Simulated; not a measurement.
# Capture of a hole: V_O(2) in TiAl₂O₅

An O vacancy (V_O(2)) in TiAl₂O₅ (Cmcm), in a supercell of 128 atoms. It takes up a hole and goes from charge 0 to +1, without light: the energy goes into the lattice (PBEsol curves).

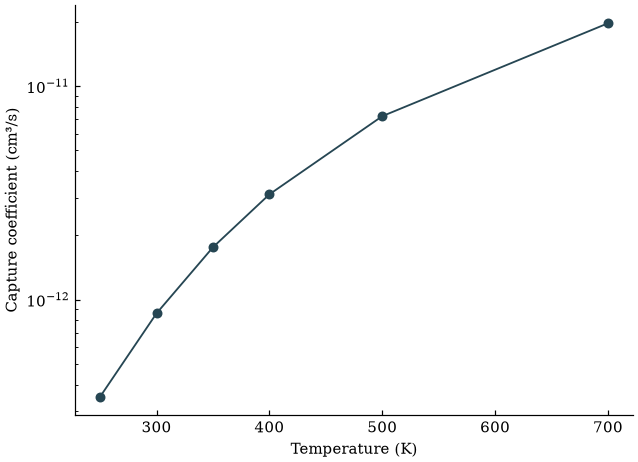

At 300 K the coefficient is 8.6 × 10⁻¹³ cm³/s. With 1 × 10¹⁶ such defects per cm³ a free hole would last about 0.00012 s if nothing else caught it; capture with light isn't counted. From 250 to 700 K it changes by a factor of 56, upwards, as is usual for capture by vibrations. The rate allows for one effective coordinate of the defect and for a long-range polar vibration of the host, which can carry much of it. In PBEsol each capture sets 2.75 eV free, which goes into vibrations; as the gap is too small there, the true figure may well be larger. Such rates depend exponentially on the curves, so errors of a power of ten or more are common, and a semilocal functional misplaces the level.

Unless a measurement is named, the values are calculated.

Measured cost of this study's runs, whether or not they are used above, all on 4 threads of Intel Xeon Platinum 8259CL at 2.50GHz (Skylake/Cascade Lake), shared host:

| run | level | formula | atoms | charge | k-mesh | cutoff | runs | wall time |
| --- | --- | --- | --- | --- | --- | --- | --- | --- |
| relaxation of atoms | PBEsol, spin-polarised | Ti16Al32O79 | 127 | +1 | 1×1×1 | 420 eV | 1 | 4.6 min |
| relaxation of atoms | PBEsol | Ti16Al32O79 | 127 | 0 | 1×1×1 | 420 eV | 1 | 2.7 min |
| relaxation of atoms | PBEsol, spin-polarised | Ti16Al32O79 | 127 | 0 | 1×1×1 | 420 eV | 1 | 5.3 min |
| relaxation of atoms | PBEsol | TiAl2O5 | 16 | 0 | 4×2×1 | 420 eV | 1 | 3.9 s |
| SCF and fields at the nuclei, from a saved state | PBEsol, spin-polarised | Ti16Al32O79 | 127 | +1 | 1×1×1 | 420 eV | 1 | 44 s |
| SCF, from a saved state | PBEsol | Ti16Al32O79 | 127 | 0 | 1×1×1 | 420 eV | 10 | 12 to 49 s each |
| SCF and fields at the nuclei, from a saved state | PBEsol, spin-polarised | Ti16Al32O79 | 127 | 0 | 1×1×1 | 420 eV | 1 | 46 s |
| SCF and bands | PBEsol | TiAl2O5 | 16 | 0 | 4×2×1 | 420 eV | 1 | 22 s |
| SCF, from a saved state | PBEsol, spin-polarised | Ti16Al32O79 | 127 | +1 | 1×1×1 | 420 eV | 8 | 24 to 67 s each |
| SCF | PBEsol | Ti16Al32O79 | 127 | 0 | 1×1×1 | 820 eV | 1 | 96 s |
| SCF, from a saved state | PBEsol | Ti16Al32O79 | 127 | 0 | 1×1×1 | 820 eV | 4 | 65 to 74 s each |
| SCF and bands | PBEsol | TiAl2O5 | 16 | 0 | 8×8×3 | 420 eV | 1 | 15 s |
| SCF and states at listed k-points, from a saved state | PBEsol | TiAl2O5 | 16 | 0 | 8×8×3 | 420 eV | 1 | 4.3 s |
| capture-carriers (post-processing) | PBEsol | Ti16Al32O79 | 127 | +1 | – | – | 1 | 0.81 s |

Each time is that of one step. Some steps read the files of earlier runs, which need not all be listed here.
